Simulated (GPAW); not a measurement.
# BN: optical spectrum from first principles

Aim: the dielectric function of BN, and the optical constants that follow from it. The cell comes from an older database entry, whose edges can differ from later determinations, mostly by under a per cent.

Main program and level: GPAW 26.7.0; DFT, PBE, plane-wave PAW (GPAW data sets), scalar-relativistic, RPA, optical limit.

The database entry behind the starting cell differs from later determinations by our own check (about 0.3 % short, minor phase), so it need not match the best structure at ambient conditions.

### 1. The starting structure

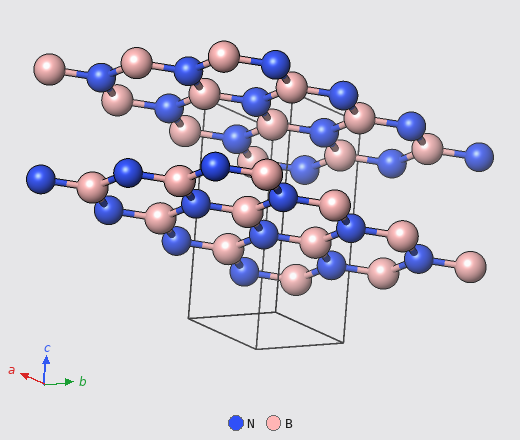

Start, viewed from a free direction; nitrogen blue, boron pink. 4×3×1 cells are drawn.

### 2. Ground state

First the ground state: is it a metal or has it a gap?

This step: DFT, PBE, plane-wave PAW (GPAW data sets), scalar-relativistic, ground state (GPAW 26.7.0).

Input file gs.py:

```python
from ase import Atoms
from ase.dft.bandgap import bandgap
from gpaw import GPAW, PW, FermiDirac

atoms = Atoms(['N', 'N', 'B', 'B'],
              cell=[[2.498240000000, 0.000000000000, 0.000000000000],
                    [-1.249120000000, 2.163539304800, 0.000000000000],
                    [0.000000000000, 0.000000000000, 6.635700000000]],
              scaled_positions=[[0.666666666700, 0.333333333300, 0.250000000000],
                                [0.333333333300, 0.666666666700, 0.750000000000],
                                [0.666666666700, 0.333333333300, 0.750000000000],
                                [0.333333333300, 0.666666666700, 0.250000000000]],
              pbc=[True, True, True])
atoms.calc = GPAW(mode=PW(500), xc='PBE', kpts={'size': (12, 12, 4), 'gamma': True},
                  occupations=FermiDirac(0.05), maxiter=150, txt='gs.txt')
print('energy (eV)', atoms.get_potential_energy())
print('Fermi level (eV)', atoms.calc.get_fermi_level())
print('valence electrons', atoms.calc.get_number_of_electrons())
print('gap (eV)', bandgap(atoms.calc, output=None)[0])
print('direct gap (eV)', bandgap(atoms.calc, direct=True, output=None)[0])
atoms.calc.write('gs.gpw')
```

Command:

```bash
OMP_NUM_THREADS=1 python gs.py
```

Numbers of over 12 decimals in the logs are rounded to 6 here.

The log of the run:

```text
__  _  _
 | _ |_)|_||  |
 |__||  | ||/\| - 26.7.0

Versions:
  Python: 3.12.14
  ASE:    3.29.0
  Numpy:  2.5.5
  Scipy:  1.18.1
  Libxc:  7.0.0

Input parameters:
  mode=PW(ecut=500.0),
  kpts=MonkhorstPack(size=(12, 12, 4), gamma=True),
  maxiter=150,
  occupations=Occupations(name='fermi-dirac', width=0.05, fixmagmom=False),
  xc=XC(name='PBE')

Diagonalizing LCAO Hamiltonian
Converting LCAO to pw mode

        N B

        B N

Atoms  # Å, Bohr magnetons
|   | symbol |         x |        y |        z |    initial magnetic moments |
| 0 |      N |  1.249120 | 0.721180 | 1.658925 | ( 0.0000,  0.0000,  0.0000) |
| 1 |      N | -0.000000 | 1.442360 | 4.976775 | ( 0.0000,  0.0000,  0.0000) |
| 2 |      B |  1.249120 | 0.721180 | 4.976775 | ( 0.0000,  0.0000,  0.0000) |
| 3 |      B | -0.000000 | 1.442360 | 1.658925 | ( 0.0000,  0.0000,  0.0000) |

Unit cell  # Å
| periodic |         x |        y |        z |  lengths |     angles |
|      yes |  2.498240 | 0.000000 | 0.000000 | 2.498240 |  90.000000 |
|      yes | -1.249120 | 2.163539 | 0.000000 | 2.498240 |  90.000000 |
|      yes |  0.000000 | 0.000000 | 6.635700 | 6.635700 | 120.000000 |

Number of symmetries: 12
Symmetry operations  # r_c * U_cc + t_c -> r_c
|    | kind |            matrix            |
|  0 |  σ   |  1, 1, 0,  0,-1, 0,  0, 0, 1 |
|  1 |  S6  |  1, 1, 0, -1, 0, 0,  0, 0,-1 |
|  2 |  E   |  1, 0, 0,  0, 1, 0,  0, 0, 1 |
|  3 |  C2  |  1, 0, 0, -1,-1, 0,  0, 0,-1 |
|  4 |  C2  |  0, 1, 0,  1, 0, 0,  0, 0,-1 |
|  5 |  C3  |  0, 1, 0, -1,-1, 0,  0, 0, 1 |
|  6 |  S6  |  0,-1, 0,  1, 1, 0,  0, 0,-1 |
|  7 |  σ   |  0,-1, 0, -1, 0, 0,  0, 0, 1 |
|  8 |  σ   | -1, 0, 0,  1, 1, 0,  0, 0, 1 |
|  9 |  i   | -1, 0, 0,  0,-1, 0,  0, 0,-1 |
| 10 |  C3  | -1,-1, 0,  1, 0, 0,  0, 0, 1 |
| 11 |  C2  | -1,-1, 0,  0, 1, 0,  0, 0,-1 |

BZ-sampling:
  Number of BZ points: 576
  Number of IBZ points: 69

  Monkhorst-Pack size: [12, 12, 4]
  Monkhorst-Pack shift: [0.041667, 0.041667, 0.125]

K-points  # in reciprocal-cell coordinates
|     |                                coordinates |     weight |
|   0 | ( -0.00000000,  -0.00000000,   0.00000000) | 0.00173611 |
|   1 | ( -0.00000000,  -0.00000000,   0.25000000) | 0.00347222 |
|   2 | ( -0.00000000,  -0.00000000,   0.50000000) | 0.00173611 |
|   3 | (  0.08333333,  -0.00000000,  -0.25000000) | 0.01041667 |
|   4 | (  0.08333333,  -0.00000000,   0.00000000) | 0.01041667 |
|   5 | (  0.08333333,  -0.00000000,   0.25000000) | 0.01041667 |
|   6 | (  0.08333333,  -0.00000000,   0.50000000) | 0.01041667 |
|   7 | (  0.16666667,  -0.08333333,   0.00000000) | 0.01041667 |
|   8 | (  0.16666667,  -0.08333333,   0.25000000) | 0.02083333 |
|   9 | (  0.16666667,  -0.08333333,   0.50000000) | 0.01041667 |
| ... |                                            |            |
|  68 | (  0.50000000,   0.50000000,   0.50000000) | 0.00520833 |

Plane wave coefficients: 938
Cutoff: 500.0 eV

Spin-components: 1 (collinear spins)
Bands:           14
Projectors:      20
Spin-degeneracy: 2
Datatype:        complex128

Parallelization:
  kpt:    1
  domain: 1
  band:   1

Density:
  Valence electrons: 16.0
  Components: 1
  Grid points: [14 14 35]
  Charge: 0.0  # |e|

Potential:
  Grid points: [14 14 35]

species:
  N:
    name:    Nitrogen
    id:
    Z:       7.0
    valence: 5
    core:    2
    charge:  0.0  # [|e|]
    compensation charges:
      type: gauss
      rc: 0.18  # [Å]
      lmax: 2
    cutoffs:
      filter: 1.11  # [Å]
      core: 0.96  # [Å]
    projectors
    | kind |    occ | energy [eV] | rcut [Å] |
    |   2s |  2.000 |     -18.583 |    0.603 |
    |   2p |  3.000 |      -7.089 |    0.529 |
    |    s |        |       8.629 |    0.603 |
    |    p |        |      20.123 |    0.529 |
    |    d |        |       0.000 |    0.577 |

    Using partial waves for N as LCAO basis

  B:
    name:    Boron
    id:
    Z:       5.0
    valence: 3
    core:    2
    charge:  0.0  # [|e|]
    compensation charges:
      type: gauss
      rc: 0.20  # [Å]
      lmax: 2
    cutoffs:
      filter: 1.14  # [Å]
      core: 1.38  # [Å]
    projectors
    | kind |    occ | energy [eV] | rcut [Å] |
    |   2s |  2.000 |      -9.443 |    0.635 |
    |   2p |  1.000 |      -3.606 |    0.635 |
    |    s |        |      17.768 |    0.635 |
    |    p |        |      23.605 |    0.635 |
    |    d |        |       0.000 |    0.635 |

    Using partial waves for B as LCAO basis

Reference energy: -4302.422143  # eV

eigensolver:
  PPCG
  Converge bands: occupied
  niter=2

density mixing:
  MSR1-Mixer
  Pratt-step length: 0.05
  Maximum mixing coefficient: 0.75
  Old densities: 10
  SVD Regularization: 0.005
  Good broyden scale: 1.0
  Trust region scale: 1.0
  Backstep threshold: 4.0
  History deletion threshold: 6.0
  Fourier metric: weight=20.0, sigma=0.015

occupation numbers:
  Fermi-Dirac:
    width: 0.0500  # eV

poisson solver:
  ecut: 4000.0  # eV

xc functional:
  name: PBE with 2 nearest neighbor stencil

convergence criteria:
- Maximum [total energy] change in last 3 cyles: 0.0005 eV / valence electron
- Maximum integral of absolute [dens]ity change: 0.0001 electrons / valence electron
- Maximum integral of absolute [eigenst]ate change: 4e-08 eV^2 / valence electron
maximum number of iterations: 150

SCF iterations
|iter     |      energy | eigst |  dens |
|iter:   1||  -36.843746 | +0.45 |       |
|iter:   2||  -36.285587 | -1.28 | -0.66 |
|iter:   3||  -34.037227 | -0.58 | -0.70 |
|iter:   4||  -33.991862 | -2.03 | -1.33 |
|iter:   5||  -33.990305 | -2.92 | -1.71 |
|iter:   6||  -33.990654c| -4.16 | -2.33 |
|iter:   7||  -33.990647c| -5.51 | -3.24 |
|iter:   8||  -33.990648c| -6.98 | -3.92 |
|iter:   9||  -33.990648c| -7.75c| -4.66c|

Converged in 9 steps
SCF loop duration: 22.319 s (2.480 s/step)
Energy contributions relative to reference atoms: (reference = -4302.422143)

Energy contributions:
  Kinetic:          29.947337
  Coulomb:         -28.918042
  Zero:             -0.132859
  External:          0.000000
  Xc:              -34.887085
  Entropy:          -0.000000
  Spinorbit:         0.000000
  ----------------------------
  Free energy:     -33.990648
  Extrapolated:    -33.990648

dipole moment: (0.000000, 0.000000, 0.000001)  # |e|*Ang

Fermi level: 5.127
Eigenvalues  # (at kpt = [-0.000, -0.000, 0.000])
| band index |      eig [eV] | occ [0-2] |
|          0 |       -13.833 |     2.000 |
|          1 |       -13.542 |     2.000 |
|          2 |        -2.149 |     2.000 |
|          3 |        -0.012 |     2.000 |
|          4 |         2.785 |     2.000 |
|          5 |         2.786 |     2.000 |
|          6 |         2.863 |     2.000 |
|          7 |         2.864 |     2.000 |
|          8 |         9.332 |     0.000 |
|          9 |        14.538 |     0.000 |
|         10 |        15.718 |     0.000 |
|         11 |        15.718 |     0.000 |
|         12 |        16.364 |     0.000 |
|         13 |        17.296 |     0.000 |

Gap: 4.258 eV
Transition (v -> c):
  (s=0, k=35, n=7, [0.33, 0.33, 0.50]) -> (s=0, k=66, n=8, [0.50, 0.50, 0.00])
Direct/indirect transitions are different
Direct gap: 4.631 eV
Transition at: (s=0, k=35, n=7, [0.33, 0.33, 0.50])

--- standard output ---
energy (eV) -33.990648
Fermi level (eV) 5.126945
valence electrons 16.0
gap (eV) 4.257603
direct gap (eV) 4.630890
```

The job ended after 26 s (1 thread of Arm Neoverse N1, shared host; peak memory 0.15 GiB).

Numbers from this step:

| Quantity | Value |
| --- | --- |
| energy | -33.99 eV |
| Fermi energy | 5.127 eV |
| gap on the k-mesh | 4.258 eV |
| direct gap on the mesh | 4.631 eV |
| electrons | 16 |

There is a gap, 4.26 eV on this mesh (points off the mesh can give less), so no carriers' term is needed.

### 3. Bands for the response

At the fixed density, many empty bands are solved on the mesh of the response, since the spectrum sums over them.

This step: DFT, PBE, plane-wave PAW (GPAW data sets), scalar-relativistic, bands at fixed density (GPAW 26.7.0).

Input file nscf.py:

```python
from ase.dft.bandgap import bandgap
from gpaw import GPAW, FermiDirac

calc = GPAW('gs.gpw').fixed_density(kpts={'size': (15, 15, 5), 'gamma': True}, nbands=33, convergence={'bands': 27},
                                    occupations=FermiDirac(0.001), txt='nscf.txt')
print('gap (eV)', bandgap(calc, output=None)[0])
print('direct gap (eV)', bandgap(calc, direct=True, output=None)[0])
print('top band over the Fermi level (eV)', min(calc.get_eigenvalues(kpt=k)[26] for k in range(len(calc.get_ibz_k_points()))) - calc.get_fermi_level())
calc.write('full.gpw', mode='all')
```

Command:

```bash
OMP_NUM_THREADS=1 python nscf.py
```

The log of the run:

```text
Diagonalizing LCAO Hamiltonian
Converting LCAO to pw mode
convergence criteria:
- Maximum integral of absolute [eigenst]ate change: 4e-08 eV^2 / valence electron
maximum number of iterations: 150

SCF iterations
|iter     |      energy | eigst |  dens |
|iter:   1||             | +2.88 |       |
|iter:   2||             | +1.38 |       |
|iter:   3||             | -0.29 |       |
|iter:   4||             | -1.75 |       |
|iter:   5||             | -3.23 |       |
|iter:   6||             | -4.59 |       |
|iter:   7||             | -5.97 |       |
|iter:   8||             | -7.09 |       |
|iter:   9||             | -7.85c|       |
SCF steps: 9
  __  _  _
 | _ |_)|_||  |
 |__||  | ||/\| - 26.7.0

Versions:
  Python: 3.12.14
  ASE:    3.29.0
  Numpy:  2.5.5
  Scipy:  1.18.1
  Libxc:  7.0.0

Input parameters:
  mode=PW(ecut=500.0),
  convergence={'bands': 27},
  gpts=array([14, 14, 35]),
  kpts=MonkhorstPack(size=(15, 15, 5), gamma=True),
  maxiter=150,
  nbands=33,
  occupations=Occupations(name='fermi-dirac', width=0.001, fixmagmom=False),
  parallel={},
  xc=XC(name='PBE')

--- standard output ---
gap (eV) 4.276808
direct gap (eV) 4.651011
top band over the Fermi level (eV) 27.669761
```

It took 90 s on 1 thread; peak memory 0.22 GiB.

Numbers from this step:

```
gap on the k-mesh      : 4.277 eV
direct gap on the mesh : 4.651 eV
```

### 4. Dielectric function, RPA

Local fields let the induced charge screen the field inside the cell, which as a rule lowers ε, most along directions where the density is uneven.

This step: DFT, PBE, plane-wave PAW (GPAW data sets), scalar-relativistic, RPA, optical limit (GPAW 26.7.0).

Input file df.py:

```python
from gpaw.response.df import DielectricFunction

df = DielectricFunction('full.gpw', frequencies={'type': 'nonlinear', 'domega0': 0.03, 'omega2': 8},
                        ecut=50,
                        eta=0.15,
                        nbands=27,
                        txt='df.txt')
for direction in ['x', 'z']:
    df.get_dielectric_function(xc='RPA', direction=direction, filename=f'df_{direction}.csv')
```

Command:

```bash
OMP_NUM_THREADS=1 python df.py
```

The log of the run:

```text
Using integrator: PointIntegrator
NonLinearFrequencyDescriptor(from 0.000 to 51.823 eV, 470 points)
Nonperiodic BCs:  [False False False]
Using integrator: PointIntegrator
NonLinearFrequencyDescriptor(from 0.000 to 51.823 eV, 470 points)
Nonperiodic BCs:  [False False False]

Calculating chi0 body with:
    Ground state adapter containing:
    Number of spins: 1
    Number of kpoints: 1125
    Number of irreducible kpoints: 119
    Number of completely occupied states: 8
    Number of partially occupied states: 8

    Linear response parametrization:
    q_c: [0.0, 0.0, 0.0]
    Number of frequency points: 470
    Planewave cutoff: 50.0
    Number of bands: 27
    Number of planewaves: 37
    Broadening (eta): 0.15

Integrating chi0 body.

Symmetries of q_c:
    Direct symmetries (Uq -> q): 12
    Indirect symmetries (TUq -> q): 0
In total 12 allowed symmetries.

119 groups of equivalent kpoints. 89.422222% reduction.

Integral kind: spectral function

Calculating chi0 optical extensions with:
    Ground state adapter containing:
    Number of spins: 1
    Number of kpoints: 1125
    Number of irreducible kpoints: 119
    Number of completely occupied states: 8
    Number of partially occupied states: 8

    Linear response parametrization:
    Number of frequency points: 470
    Planewave cutoff: 50.0
    Number of bands: 27
    Number of planewaves: 37
    Broadening (eta): 0.15
Integrating chi0 head and wings.

Symmetries of q_c:
    Direct symmetries (Uq -> q): 12
    Indirect symmetries (TUq -> q): 0
In total 12 allowed symmetries.

119 groups of equivalent kpoints. 89.422222% reduction.

Integral kind: spectral function wings
```

Elapsed: 15 s, on 1 thread; peak memory 0.23 GiB.

This step gave:

```
electronic dielectric constant ε∞, mean over x, y and z (by symmetry where fewer were run) : 3.927
main peak of Im epsilon, first axis                                                        : 5.878 eV
centre of weight of the strongest loss peak in the window                                  : 8.030 eV
```

Some rows of df_x.csv (energy; Re and Im without local fields; Re and Im with them):

```text
0.000000, 4.845605, -0.000000, 4.619448, -0.000000
0.429336, 4.859980, 0.010128, 4.632452, 0.009160
0.878195, 4.906830, 0.021474, 4.674810, 0.019405
1.347938, 4.994652, 0.035217, 4.754112, 0.031772
1.840057, 5.138129, 0.053417, 4.883390, 0.048061
2.356191, 5.363947, 0.080203, 5.086162, 0.071853
2.898142, 5.725552, 0.125394, 5.409093, 0.111574
3.467895, 6.349266, 0.219086, 5.961066, 0.192649
4.067647, 7.643713, 0.513745, 7.087211, 0.440798
4.699832, 10.415697, 4.093167, 9.530352, 3.326595
5.367152, 6.721650, 8.295489, 6.859581, 7.215359
6.072622, -1.897806, 8.009023, -1.196599, 8.130953
6.819608, -0.978092, 3.598308, -0.759528, 3.673314
7.611886, -0.275627, 2.215745, -0.214736, 2.259324
8.453705, 1.140282, 1.349951, 1.144789, 1.329902
9.349861, 1.705781, 0.724650, 1.659279, 0.707993
10.305790, 2.479713, 0.848584, 2.384736, 0.826683
11.327680, 3.391959, 0.874968, 3.206771, 0.816135
12.422601, 5.068511, 1.165705, 4.670852, 0.987888
13.598673, 4.668392, 6.994922, 5.100073, 6.168715
```

(Continued in part 2 of 2.)

[Machine, clock and banner lines and Python warnings are left out of the logs.]

[Logs are printed without paths, hosts, clocks, repeated set-up lines and the standing remarks that a program may print on its own settings, such as how far it seeks lower states.]

[Hosts, paths, dates, database ids (printed as entryN), source tags and the programs' standing remarks are cut or masked in the printed files.]
